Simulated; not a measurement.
# Ir: biaxial against axial strain

Aim: for Ir, map the energy over biaxial and axial strain.

Program: an electronic-structure code. Level of theory: DFT PBE, scalar-relativistic, plane waves, PAW. These are calculated values, not measurements.

## (1) The structure to begin with

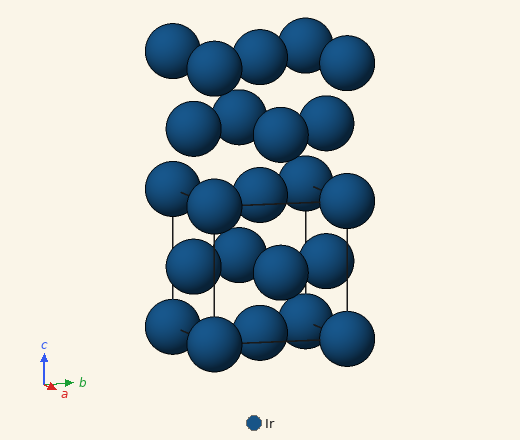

The starting structure, seen slightly off an axis (iridium blue). 1×1×2 cells are drawn. Atoms on the faces are drawn again on the opposite ones. The cell drawn here is the conventional one.

Coordinates:

```cif
data_structure
_symmetry_space_group_name_H-M 'P 1'
_symmetry_Int_Tables_number 1
_cell_length_a 2.7149
_cell_length_b 2.7149
_cell_length_c 2.7149
_cell_angle_alpha 60.000
_cell_angle_beta 60.000
_cell_angle_gamma 60.000
_cell_volume 14.15
loop_
_atom_site_label
_atom_site_type_symbol
_atom_site_fract_x
_atom_site_fract_y
_atom_site_fract_z
_atom_site_occupancy
Ir1 Ir 0.00000 0.00000 0.00000 1
```

Source of the structure: the Crystallography Open Database.

## (2) A first look at the start

Input file input.yaml:

```yaml
crystal:
  lattice:
    - [0.0, 1.9197, 1.9197]
    - [1.9197, 0.0, 1.9197]
    - [1.9197, 1.9197, 0.0]
  atoms:
    - { symbol: Ir, position: [0.0, 0.0, 0.0] }
basis:
  ecutwfc: 300.0
kpoints:
  mp_grid: { grid: [8, 8, 8] }
hamiltonian:
  xc: pbe
scf:
  occupations: { method: gaussian, width: 0.1 }
output:
  forces: true
  stress: true
  eigenvalues: true
```

Command:

```sh
dft run input.yaml --threads 1 --pin off --max-ram 2560MiB --backend cpu --events-out ev --progress --plain --runs-dir out
```

The program printed, cut to the lines that bear on the results:

```text
Warning: basis.ecutwfc = 300 eV is below the records' recommended 420 eV, and the density's cutoff is lower with it unless basis.ecutrho_ratio is high enough to keep the records' density cutoff: compare with a run at a higher cutoff
Warning: RAYON_NUM_THREADS=1 ignored (pool sized by the plan → 1); use --threads N
[...]
Pseudopotentials: kind: paw
Pseudopotential: Ir, paw, valence charge 17, recommended cutoff 420 eV (normal), Ir.paw
Functional definition: PBE
[...]
Crystal: 1 atoms, lattice volume = 14.149 Å³
Basis set: ecut = 300 eV, 169 PW (Γ), exchange–correlation on 32×32×32 points (8 copies of the dense FFT grid, shifted against one another)
Bands: 13, of which v1, the nominal top of the filled ones, is band 9 counted from 1 (8 counted from 0)
Symmetry: 48 space group operations
[...]
SCF iter   6: F=-11935.065059 eV  HF=-11935.065059 eV  |F-HF|=9.50e-10  |Δ(HF+E_count)|=   9.13e-9  Δρ=3.63e-6  dr2=1.65e-9  ethr=2.27e-10  ⟨swp⟩=3.0  Hψ=1248  notcnv=0
[...]
SCF converged after 6 iterations
Free energy (F): -11935.065059 eV
[...]
E sigma→0 (E₀):  -11935.060868 eV
Entropy (-TS):   -0.008384 eV (-8.384 meV/atom)
Fermi energy:    25.872958 eV
[...]
--- Forces (eV/Å), atoms counted from 1 ---
  atom   1  Ir     0.00000000     0.00000000     0.00000000
[...]
--- Stress (GPa, compression-positive) ---
       10.251619       0.000000       0.000000
        0.000000      10.251619       0.000000
        0.000000       0.000000      10.251619
  P = ⅓ Tr σ = 10.2516 GPa (102.516 kbar)
--- Band table (eV; the first three rows and the last of 29) ---
  k-point 0: bands = ["-67.1375", "-23.5872", "-23.5872", "-23.5872", "14.7024", "21.9235", "21.9235", "21.9235", "24.6210", "24.6210", "39.4170", "44.9537", "44.9537"]
[...]
```

It took 0.72 s on 1 thread of Intel Xeon Platinum 8259CL at 2.50GHz (Skylake/Cascade Lake), shared host; peak memory 0.3 GiB.

No relaxation comes first: the listed cell is the starting point.

## (3) The reference: the undisturbed cell on the scan's mesh

Changes to input.yaml since step 2:

```diff
@@ -10,3 +10,3 @@
 kpoints:
-  mp_grid: { grid: [8, 8, 8] }
+  mp_grid: { grid: [22, 22, 22] }
 hamiltonian:
@@ -14,3 +14,3 @@
 scf:
-  occupations: { method: gaussian, width: 0.1 }
+  occupations: { method: gaussian, width: 0.15 }
 output:
```

Command:

```sh
dft run input.yaml --threads 1 --pin off --max-ram 2560MiB --backend cpu --events-out ev --progress --plain --runs-dir out
```

The program printed:

```text
Warning: basis.ecutwfc = 300 eV is below the records' recommended 420 eV, and the density's cutoff is lower with it unless basis.ecutrho_ratio is high enough to keep the records' density cutoff: compare with a run at a higher cutoff
Warning: RAYON_NUM_THREADS=1 ignored (pool sized by the plan → 1); use --threads N
Engine: dft, x86_64-unknown-linux-gnu
[... 3 set-up lines as earlier in the session ...]
  parameter kappa = 0.804
  parameter beta = 0.06672455060314922
  exchange = pbe_x(kappa = kappa, mu = beta*pi^2/3)
  correlation = pbe_c(beta = beta)
Crystal: 1 atoms, lattice volume = 14.149 Å³
Basis set: ecut = 300 eV, 169 PW (Γ), exchange–correlation on 32×32×32 points (8 copies of the dense FFT grid, shifted against one another)
Bands: 13, of which v1, the nominal top of the filled ones, is band 9 counted from 1 (8 counted from 0)
[... 1 set-up line as earlier in the session ...]
Space group: Fm-3m (ITA 225), of the structure as read, at distance tolerance 2.4e-5 Å
k-points: 328 of 10648
Non-local potential: Ir, projectors of the file, l = 0: 3, l = 1: 2, l = 2: 2, l = 3: 1
PAW form: soft (Blöchl's): semilocal exchange-correlation on the pseudo side does not see the compensation charge
PAW one-centre angular grid: Ir, 590 points (default); XC on 64 Gauss nodes
Initial density: superposition of atomic densities (neutral atoms: chi_scale 0, normalization atom), corrected by the library's trained network
Initial wavefunctions: pseudopotential atomic-orbital guess
Functional: x = pbe(κ = 0.804, μ = 0.2195149727645171), c = pbe(β = 0.06672455060314922)
SCF iter   1: F=—  HF=-11935.139255 eV  |F-HF|=—  |Δ(HF+E_count)|=         —  Δρ=1.04e-2  dr2=4.02e-3  ethr=1.77e-3  ⟨swp⟩=5.0  Hψ=20396  notcnv=0
preconditioner: auto → none  [metal: Δε(μ)=0.009 eV  Ē_g=14.235 eV  σ=0.150 eV  W_gap=0.04  n_scr=0 (ndim 8)  ℏωp=29.6 eV  f_vac=0.000  D(μ)=1.09/eV (n_scr^D=14)]
SCF iter   2: F=—  HF=-11935.138707 eV  |F-HF|=—  |Δ(HF+E_count)|=   5.47e-4  Δρ=4.45e-3  dr2=5.57e-4  ethr=2.37e-5  ⟨swp⟩=2.3  Hψ=9731  notcnv=0
SCF iter   3: F=—  HF=-11935.139014 eV  |F-HF|=—  |Δ(HF+E_count)|=   3.07e-4  Δρ=1.23e-3  dr2=3.89e-5  ethr=3.28e-6  ⟨swp⟩=1.2  Hψ=4366  notcnv=0
SCF iter   4: F=—  HF=-11935.139048 eV  |F-HF|=—  |Δ(HF+E_count)|=   3.33e-5  Δρ=1.29e-4  dr2=6.29e-7  ethr=2.29e-7  ⟨swp⟩=2.0  Hψ=6915  notcnv=0
iter 5 did not close the SCF: its close was put off for the readings that it lacked (scf_convergence_deferred on its scf_iter line)
SCF iter   5: F=-11935.139048 eV  HF=-11935.139048 eV  |F-HF|=2.39e-8  |Δ(HF+E_count)|=   6.81e-7  Δρ=1.69e-5  dr2=3.68e-8  ethr=3.70e-9  ⟨swp⟩=2.1  Hψ=5869  notcnv=0
SCF iter   6: F=-11935.139048 eV  HF=-11935.139048 eV  |F-HF|=9.46e-11  |Δ(HF+E_count)|=   1.14e-8  Δρ=1.41e-6  dr2=2.21e-10  ethr=2.16e-10  ⟨swp⟩=3.0  Hψ=14055  notcnv=0
SCF 1 converged in 6 iterations: F = -11935.139048 eV  dr2 = 2.21e-10
SCF converged after 6 iterations
Free energy (F): -11935.139048 eV
Harris-Foulkes:  -11935.139048 eV  (|F-HF|=9.46e-11)
Internal energy: -11935.126729 eV  (E = F + TS)
E sigma→0 (E₀):  -11935.132888 eV
Entropy (-TS):   -0.012319 eV (-12.319 meV/atom)
Fermi energy:    25.793199 eV
--- Per-component energies (eV) ---
  E_band       = -82.996300
  E_kinetic    = 624.372805
  E_local      = -1062.907271  (includes V_loc(G=0)·N_el)
  E_nonlocal   = 71.396692
  E_hartree    = 408.096149
  E_xc         = -268.431065
  E_vxc        = -300.731384  (∫ρ·V_xc dr)
  E_paw        = -9222.905398  (= ΣΔE_a)
  E_vpaw       = -231.320509  (= ΣTr[D̂ρ^β])
  E_aug_tail   = 0.000573  (compensation charges beyond the density's cutoff)
  E_ewald      = -2484.749213
  E_smearing   = -0.012319  (= −TS)
  E_closure    = -0.000000  (closes the sum)
  Σ components = -11935.139048   (vs F -11935.139048, Δ=0.00e0)
--- Forces (eV/Å), atoms counted from 1 ---
  atom   1  Ir    -0.00000000     0.00000000    -0.00000000
  max |Σ_I F_I| component: 9.24e-33 eV/Å
--- Stress (GPa, compression-positive) ---
        8.819400       0.000000      -0.000000
        0.000000       8.819400      -0.000000
        0.000000       0.000000       8.819400
  P = ⅓ Tr σ = 8.8194 GPa (88.194 kbar)
--- Band table (eV; the first three rows and the last of 328) ---
  k-point 0: bands = ["-67.1500", "-23.5979", "-23.5979", "-23.5979", "14.7024", "21.9231", "21.9231", "21.9231", "24.6092", "24.6092", "39.4326", "44.9463", "44.9463"]
  k-point 1: bands = ["-67.1487", "-23.6142", "-23.6001", "-23.6001", "14.7955", "21.8726", "21.9637", "21.9637", "24.5823", "24.5823", "39.5943", "44.4910", "45.1006"]
  k-point 2: bands = ["-67.1448", "-23.6616", "-23.6064", "-23.6064", "15.0685", "21.7358", "22.0756", "22.0756", "24.5161", "24.5161", "40.0535", "43.4772", "45.5551"]
  k-point 327: bands = ["-67.0626", "-24.1461", "-24.0781", "-23.8895", "19.5002", "20.5301", "21.3897", "24.0781", "27.3124", "33.9928", "34.3148", "35.4000", "39.1306"]
```

It took 4.3 s on 1 thread of Intel Xeon Platinum 8259CL at 2.50GHz (Skylake/Cascade Lake), shared host; peak memory 0.36 GiB.

The reference gives a free energy of -11935.1390 eV, pressure 8.82 GPa, largest force 0.000 eV/Å and gap on the mesh none (metal).

## (4) Setting up biaxial against axial strain

The cell is strained by p along both x and y and by q along z, with fractional coordinates fixed.

## (5) p = -0.050, q = -0.050

Changes to input.yaml since step 3:

```diff
@@ -2,5 +2,5 @@
   lattice:
-    - [0.0, 1.9197, 1.9197]
-    - [1.9197, 0.0, 1.9197]
-    - [1.9197, 1.9197, 0.0]
+    - [0.0, 1.823715, 1.823715]
+    - [1.823715, 0.0, 1.823715]
+    - [1.823715, 1.823715, 0.0]
   atoms:
```

Command:

```sh
dft run input.yaml --threads 1 --pin off --max-ram 2560MiB --backend cpu --events-out ev --progress --plain --runs-dir out
```

The program printed, cut to the lines that bear on the results:

```text
Warning: basis.ecutwfc = 300 eV is below the records' recommended 420 eV, and the density's cutoff is lower with it unless basis.ecutrho_ratio is high enough to keep the records' density cutoff: compare with a run at a higher cutoff
Warning: RAYON_NUM_THREADS=1 ignored (pool sized by the plan → 1); use --threads N
[...]
[... 3 set-up lines as earlier in the session ...]
[...]
Crystal: 1 atoms, lattice volume = 12.131 Å³
[...]
E sigma→0 (E₀):  -11934.527933 eV
Entropy (-TS):   -0.009463 eV (-9.463 meV/atom)
Fermi energy:    31.171258 eV
[...]
--- Forces (eV/Å), atoms counted from 1 ---
  atom   1  Ir     0.00000000     0.00000000     0.00000000
[...]
--- Stress (GPa, compression-positive) ---
       98.922045       0.000000      -0.000000
        0.000000      98.922045       0.000000
       -0.000000      -0.000000      98.922045
  P = ⅓ Tr σ = 98.9220 GPa (989.220 kbar)
--- Band table (eV; the first three rows and the last of 328) ---
  k-point 0: bands = ["-62.2904", "-18.5228", "-18.5228", "-18.5228", "18.3818", "26.2877", "26.2877", "26.2877", "29.7414", "29.7414", "44.2219", "50.6513", "50.6513"]
[...]
```

Run time: 3.7 s. Hardware: 1 thread of Intel Xeon Platinum 8259CL at 2.50GHz (Skylake/Cascade Lake), shared host; peak memory 0.36 GiB.

## (6) At p = -0.050, q = 0.000

Changes to input.yaml since step 5:

```diff
@@ -2,4 +2,4 @@
   lattice:
-    - [0.0, 1.823715, 1.823715]
-    - [1.823715, 0.0, 1.823715]
+    - [0.0, 1.823715, 1.9197]
+    - [1.823715, 0.0, 1.9197]
     - [1.823715, 1.823715, 0.0]
```

Command:

```sh
dft run input.yaml --threads 1 --pin off --max-ram 2560MiB --backend cpu --events-out ev --progress --plain --runs-dir out
```

The program printed, cut to the lines that bear on the results:

```text
[...]
SCF converged after 6 iterations
Free energy (F): -11934.816708 eV
[...]
E sigma→0 (E₀):  -11934.811647 eV
Entropy (-TS):   -0.010121 eV (-10.121 meV/atom)
Fermi energy:    29.284968 eV
[...]
--- Forces (eV/Å), atoms counted from 1 ---
  atom   1  Ir     0.00000000     0.00000000    -0.00000000
[...]
--- Stress (GPa, compression-positive) ---
       71.929869       0.000000       0.000000
        0.000000      71.929869       0.000000
        0.000000      -0.000000      45.357590
  P = ⅓ Tr σ = 63.0724 GPa (630.724 kbar)
--- Band table (eV; the first three rows and the last of 834) ---
  k-point 0: bands = ["-63.9744", "-20.3386", "-20.2721", "-20.2721", "17.0808", "24.2576", "25.0465", "25.0465", "27.3723", "28.4896", "42.6137", "47.4832", "49.3297"]
[...]
```

It took 8.8 s on 1 thread of Intel Xeon Platinum 8259CL at 2.50GHz (Skylake/Cascade Lake), shared host; peak memory 0.4 GiB.

## (7) p = -0.050, q = 0.050

Changes to input.yaml since step 6:

```diff
@@ -2,4 +2,4 @@
   lattice:
-    - [0.0, 1.823715, 1.9197]
-    - [1.823715, 0.0, 1.9197]
+    - [0.0, 1.823715, 2.015685]
+    - [1.823715, 0.0, 2.015685]
     - [1.823715, 1.823715, 0.0]
```

Command:

```sh
dft run input.yaml --threads 1 --pin off --max-ram 2560MiB --backend cpu --events-out ev --progress --plain --runs-dir out
```

The program printed, cut to the lines that bear on the results:

```text
[...]
SCF converged after 6 iterations
Free energy (F): -11934.913859 eV
[...]
E sigma→0 (E₀):  -11934.908733 eV
Entropy (-TS):   -0.010252 eV (-10.252 meV/atom)
Fermi energy:    27.568909 eV
[...]
--- Forces (eV/Å), atoms counted from 1 ---
  atom   1  Ir    -0.00000000     0.00000000     0.00000000
[...]
--- Stress (GPa, compression-positive) ---
       51.943054       0.000000       0.000000
        0.000000      51.943054       0.000000
        0.000000       0.000000       6.131169
  P = ⅓ Tr σ = 36.6724 GPa (366.724 kbar)
--- Band table (eV; the first three rows and the last of 834) ---
  k-point 0: bands = ["-65.5048", "-21.9579", "-21.8473", "-21.8473", "15.9204", "22.4582", "23.9591", "23.9591", "25.2597", "27.2933", "41.2254", "44.8253", "48.0486"]
[...]
```

Run time: 9.6 s. Hardware: 1 thread of Intel Xeon Platinum 8259CL at 2.50GHz (Skylake/Cascade Lake), shared host; peak memory 0.43 GiB.

## (8) At p = 0.000, q = -0.050

Changes to input.yaml since step 7:

```diff
@@ -2,5 +2,5 @@
   lattice:
-    - [0.0, 1.823715, 2.015685]
-    - [1.823715, 0.0, 2.015685]
-    - [1.823715, 1.823715, 0.0]
+    - [0.0, 1.9197, 1.823715]
+    - [1.9197, 0.0, 1.823715]
+    - [1.9197, 1.9197, 0.0]
   atoms:
```

Command:

```sh
dft run input.yaml --threads 1 --pin off --max-ram 2560MiB --backend cpu --events-out ev --progress --plain --runs-dir out
```

The program printed, cut to the lines that bear on the results:

```text
Warning: basis.ecutwfc = 300 eV is below the records' recommended 420 eV, and the density's cutoff is lower with it unless basis.ecutrho_ratio is high enough to keep the records' density cutoff: compare with a run at a higher cutoff
Warning: RAYON_NUM_THREADS=1 ignored (pool sized by the plan → 1); use --threads N
[...]
[... 3 set-up lines as earlier in the session ...]
[...]
Crystal: 1 atoms, lattice volume = 13.442 Å³
[...]
E sigma→0 (E₀):  -11935.012470 eV
Entropy (-TS):   -0.010997 eV (-10.997 meV/atom)
Fermi energy:    27.492246 eV
[...]
--- Forces (eV/Å), atoms counted from 1 ---
  atom   1  Ir     0.00000000     0.00000000     0.00000000
[...]
--- Stress (GPa, compression-positive) ---
       25.905789       0.000000       0.000000
        0.000000      25.905789       0.000000
        0.000000       0.000000      47.699595
  P = ⅓ Tr σ = 33.1704 GPa (331.704 kbar)
--- Band table (eV; the first three rows and the last of 834) ---
  k-point 0: bands = ["-65.5949", "-22.0039", "-22.0039", "-21.9464", "15.8560", "23.1038", "23.1038", "23.7906", "25.7418", "26.6950", "41.0190", "46.1926", "46.1926"]
[...]
```

Wall time 7.3 s (1 thread of Intel Xeon Platinum 8259CL at 2.50GHz (Skylake/Cascade Lake), shared host); peak memory 0.43 GiB.

[end of part 1 of 3]
